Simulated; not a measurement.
# V_Sr in SrO (Fm-3m): charge-transition levels and formation energies, part 2 of 2

Aim: at which Fermi levels does V_Sr in SrO (Fm-3m) change its charge? The model is a cell of 64 host atoms with 1 Sr taken out.

Place-levels on r2SCAN runs: charge-transition levels and formation energies with image-charge correction and potential alignment at the atomic sites; PAW set soft_1.

So far: The structure; What was run first; place-levels, r2SCAN.

## 3. place-levels, r2SCAN (continued)

Levels between the charges placed, in eV above the valence top:

```
        gap (eV)  (+1/0)  (0/−1)  (−1/−2)
r2SCAN      3.80    0.00    0.23     0.53
```

Corrections by state:

| charge | moment (μB) | image terms and alignment (eV) | band filling (eV) | ε used | over the lowest of its charge, as the program ranks them, band filling apart (eV) |
| --- | --- | --- | --- | --- | --- |
| +1 | 1.0 | -0.299 | -0.222 | 21.43 | 0.000 |
| 0 | 2.0 | 0.000 | - | - | 0.000 |
| −1 | 1.0 | 0.399 | - | 21.43 | 0.000 |
| −2 | 0.0 | 1.000 | - | 21.43 | 0.000 |
| 0 | 0.0 | 0.000 | - | - | 0.424 |

The charged structures listed were also run neutral, and place-levels reads from each pair, by the potential or the spins, how wide the charge is by which they differ; that can be the carrier of either run.

```
charge  rms radius (Å)  spread where it is widest against the cell (Å)  wide from (Å)  reading
    +1             5.5                                            3.24           1.79     wide
    −1             3.1                                            1.81           1.79     wide
    −2             4.7                                            2.72           1.79     wide
```

The neutral runs of these pairs need not share the spin of the lowest neutral state, and very wide values only mean spread over the cell.

From the program's caveats on the states, each cut to its opening words:

- charge +1 (1 μB): it parts from the run at its places by a charge that spreads by about 3.2 Å along one vector (1.8 Å or more is wide), by its potential at epsilon 3.86, taken [...]
- charge +1 (1 μB): a band-filling correction moves a carrier to the host's band edge, which changes its energy by -0.222 eV
- charge +1 (1 μB): its moments are held at its close (magnetization.spin_locking), by a field of 0.024 eV a Bohr magneton, and its energy and levels are of the state that this [...]
- charge +1 (1 μB), 0 (2 μB), −1 (1 μB): flagged: stability check not made
- charge −1 (1 μB): it parts from the run at its places by a charge that spreads by about 1.8 Å along one vector (1.8 Å or more is wide), by the spins about the atoms, where the [...]
- charge −2: it parts from the run at its places by a charge that spreads by about 2.7 Å along one vector (1.8 Å or more is wide), by its potential at epsilon 3.86, taken [...]

The host's formation energy from the elements is -2.976 eV per atom; it sets how far the chemical potentials can move.

Limit set by the element alone; other compounds of these elements are not counted. Chemical potentials from the elements' reference states: O 0.00 eV, Sr -5.95 eV. Formation energy by charge state (O-rich; gap 3.80 eV):

```csv
charge,at valence top (eV),at conduction bottom (eV),correction included (eV)
+1,2.20,6.00,-0.52
0,2.20,2.20,0.00
−1,2.43,-1.37,0.40
−2,2.95,-4.64,1.00
```

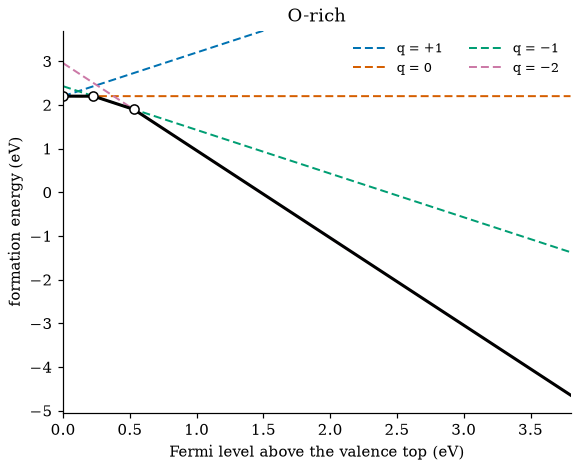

Formation energy against Fermi level; the thick line follows the lowest charge state and circles mark the transition levels.

Limit set by the element alone; other compounds of these elements are not counted. Chemical potentials from the elements' reference states: Sr 0.00 eV, O -5.95 eV. Formation energy by charge state (Sr-rich; gap 3.80 eV):

| charge | at valence top (eV) | at conduction bottom (eV) | correction included (eV) |
| --- | --- | --- | --- |
| +1 | 8.15 | 11.95 | -0.52 |
| 0 | 8.15 | 8.15 | 0.00 |
| −1 | 8.38 | 4.58 | 0.40 |
| −2 | 8.91 | 1.31 | 1.00 |

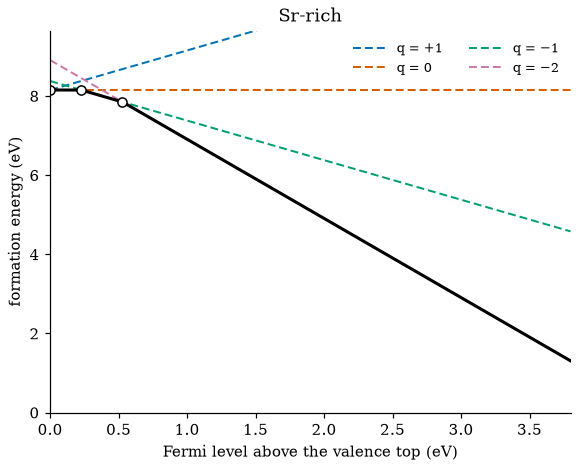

Formation energy against Fermi level; the thick line follows the lowest charge state and circles mark the transition levels.

The charge transition levels (eV, zero at the valence-band top of the host):

```csv
,conduction bottom,valence top
V_Sr,3.80,0.00
```

```csv
,level,energy (eV)
V_Sr,(+1/0),0.00
V_Sr,(0/−1),0.23
V_Sr,(−1/−2),0.53
```

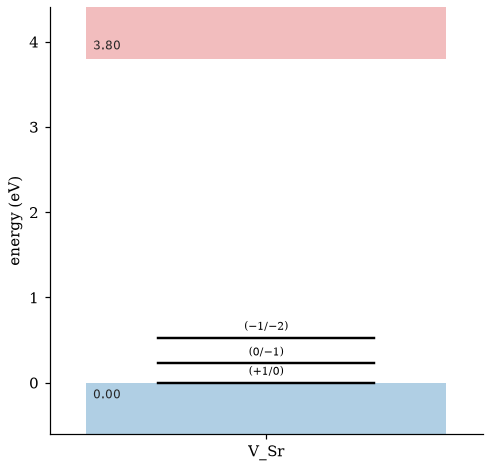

Charge transition levels. Shaded: valence and conduction bands.

## 4. Effect of the sampling

The relaxations' own energies give the levels at their sampling, for comparison.

levels.relax_mesh.yaml

```yaml
host:
  run: host.relax.run
states: [qm2.relax.run, qm1_M1.relax.run, q0.relax.run, qp1_M1.relax.run, q0_M2.relax.run]
chemical_potentials:
  Sr:
    energy: -3555.131429
    dataset: "<sha256 of the dataset>"
```

Launch:

```console
$ dft place-levels levels.relax_mesh.yaml -- --threads 4 --pin off --max-ram 15073MiB
```

Output:

```text
(+1/0) 0.002 eV beneath the valence edge (-0.220 eV without the band-filling correction), in the valence band
(0/-1) 0.238 eV above the valence edge, 3.561 eV under the conduction edge
(-1/-2) 0.521 eV above the valence edge, 3.278 eV under the conduction edge
formation energy of charge +1: +8.148 eV with the Fermi level at the valence edge
formation energy of charge 0: +8.146 eV with the Fermi level at the valence edge
formation energy of charge -1: +8.385 eV with the Fermi level at the valence edge
formation energy of charge -2: +8.906 eV with the Fermi level at the valence edge
  edges by r2scan, gap 3.799 eV; the host is sampled to repeats of 14.60 Å
[... the lines on each state left out ...]
```

Elapsed: 0.16 s, on 4 threads of Arm Neoverse V2, shared host.

Levels between neighbouring charges, in eV above the valence top:

```csv
,gap (eV),(+1/0),(0/−1),(−1/−2)
"one point at (¼, ¼, ¼)",3.80,0.00,0.24,0.52
a 2×2×2 shifted mesh,3.80,0.00,0.23,0.53
```

Going from one point at (¼, ¼, ¼) to a 2×2×2 shifted mesh moves the levels that carry no band-filling term by up to 0.01 eV and formation energies against the elements by up to 0.01 eV; band-filling terms, which differ between samplings, are in these energies.

## 5. What came out

* gap of the host: 3.80 eV (r2SCAN)
* level (plus 1/0): 0.00 eV above the valence top (-0.22 eV above the valence top without the band-filling term)
* level (0/minus 1): 0.23 eV above the valence top
* level (minus 1/minus 2): 0.53 eV above the valence top
* lowest of the charges placed, just above the valence top (0.02 eV): 0
* lowest of the charges placed, just below the conduction bottom (0.02 eV): −2
* lowest formation energy at mid-gap of the charges run, O-rich: -0.84 eV
* lowest formation energy at mid-gap of the charges run, Sr-rich: 5.11 eV

**Reading.** Of the charges placed (−2, −1, 0 and +1), the lowest changes at 0.23 eV (0/−1) and 0.53 eV (−1/−2) above the valence top, in a gap of 3.80 eV. (0/−1) and (−1/−2) lie nearer to a band edge than the share of the finite-size correction in them (0.40 and 0.60 eV), and that correction holds for a localised charge alone. Charges below −2 were not placed, so these runs say nothing of levels that involve them. States placed: +1 at 1 μB; 0 at 2 μB and 0 μB; −1 at 1 μB; −2 at 0 μB. Other spin states or structures, where not listed, weren't placed. The program finds carriers beyond a band edge of the host and adds a band-filling term at charge +1 (-0.22 eV); steps to such a charge show no bound level, and a defect level inside a band would be read the same way. Going from one point at (¼, ¼, ¼) to a 2×2×2 shifted mesh moves the levels that carry no band-filling term by up to 0.01 eV and formation energies against the elements by up to 0.01 eV; band-filling terms, which differ between samplings, are in these energies. Keep in mind: r2SCAN makes the gap too small and tends to spread out bound carriers; where a gas molecule sets a chemical potential or the host's formation energy, its binding is uncorrected.

[Logs are printed without paths, hosts, clocks, repeated set-up lines and the standing remarks that a program may print on its own settings, such as how far it seeks lower states.]

[Hosts, paths, dates, database ids (printed as entryN), source tags and the programs' standing remarks are cut or masked in the printed files.]

[Where a table of states has a column of steps, it counts the stored structures, which are thinned; the runs took as many ionic steps or more.]

[A defect's name tells the site on which it was built; relaxed atoms can leave that site.]

[For some hosts the program warned that the k-mesh of the response run may be too coarse for force constants and the static dielectric constant; such warnings are not shown here.]
